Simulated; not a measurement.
**Al: density, localisation and related maps**

The calculation's input:

```
crystal:
  lattice:
    - [-1.59121869, 1.59121869, 1.59121869]
    - [1.59121869, -1.59121869, 1.59121869]
    - [1.59121869, 1.59121869, -1.59121869]
  atoms:
    - { symbol: Al, position: [0.0, 0.0, 0.0] }
hamiltonian:
  xc: pbe
  pseudopotentials: { kind: paw }
kpoints:
  mp_grid: { grid: [12, 12, 12] }
scf:
  occupations: { method: gaussian, width: 0.025 }
output:
  forces: true
  stress: true
  eigenvalues: true
  write_density: true
  write_potential: true
  elf: true
  volumetric_format: npy
```

Run with:

```sh
dft run input.yaml --threads 2 --pin off --max-ram 5632MiB --backend cpu --events-out ev --progress --plain --runs-dir out
```

Below, planes, directions and counts refer to the conventional cell (a = 3.18 Å, b = 3.18 Å, c = 3.18 Å, α = 90.00°, β = 90.00°, γ = 90.00°).

Space group Im-3m; a structure from a database of computed crystals, not necessarily the ambient phase; computed pressure about 4 GPa in this cell.

Method: Kohn-Sham DFT of a periodic cell, PBE, built-in PAW.

In a PAW calculation such maps are meaningful between the atoms, not at the nuclei.

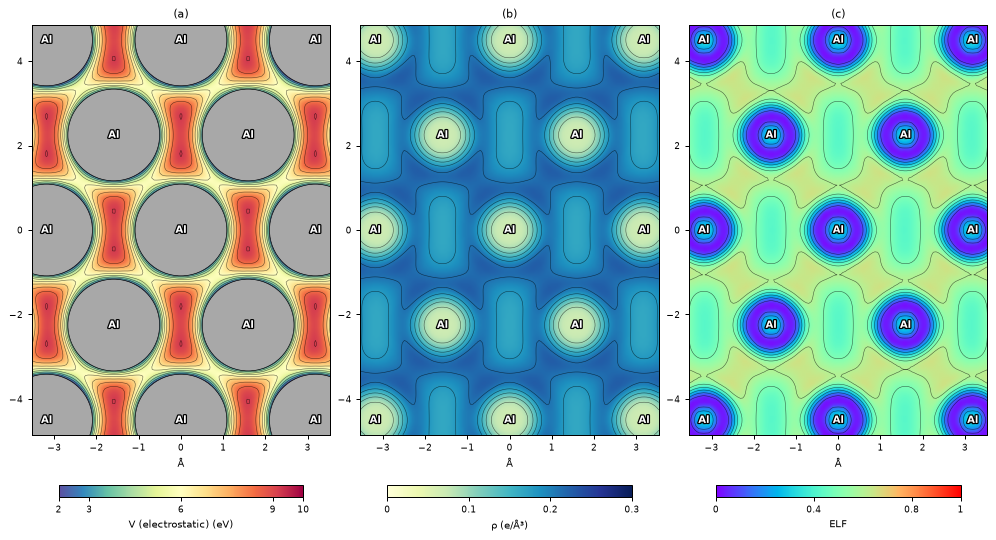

Figure 1. (a) electrostatic potential energy of an electron; (b) valence pseudo-density; (c) electron localisation function on the (110) plane of the conventional cell. Grey discs cover the atomic cores in the potential map.

Interpret the plot.

The plane passes through Al nuclei. Al–Al (2.76 Å): the density is about 0.22 e/Å³ at the midpoint; the ELF peaks at about 0.65 between the atoms. Between the atoms the lowest density in this plane is 0.16 e/Å³. Outside the cores the potential energy rises away from the atoms and is highest about 1.7 Å from the nearest atoms; its zero is arbitrary.

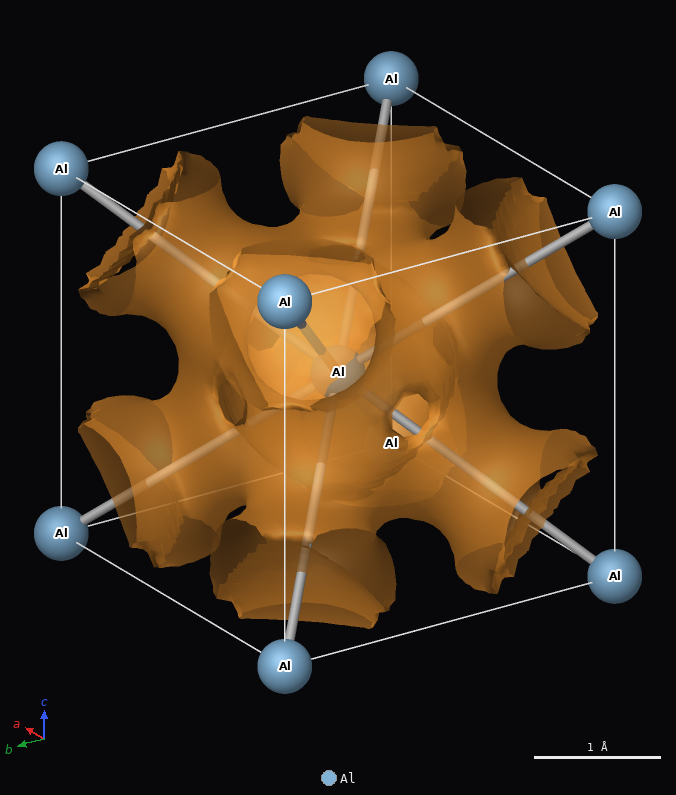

Figure 2. Isosurface of the electron localisation function at 0.55 (orange), seen at an oblique angle. Core shells and regions of very low density are left out. Sticks mark near contacts.

Where are the electrons localised?

The surface consists of one network that runs through the whole crystal, counted in one cell of 2 atoms. Any copies at cell faces, edges or corners count once. There are no localised bonds or lone pairs at this value.

The PBE single point behind this took 0.41 s of wall time on 2 threads of Arm Neoverse V2, with a peak memory of 0.24 GiB. The host was shared, and the program was a development build.
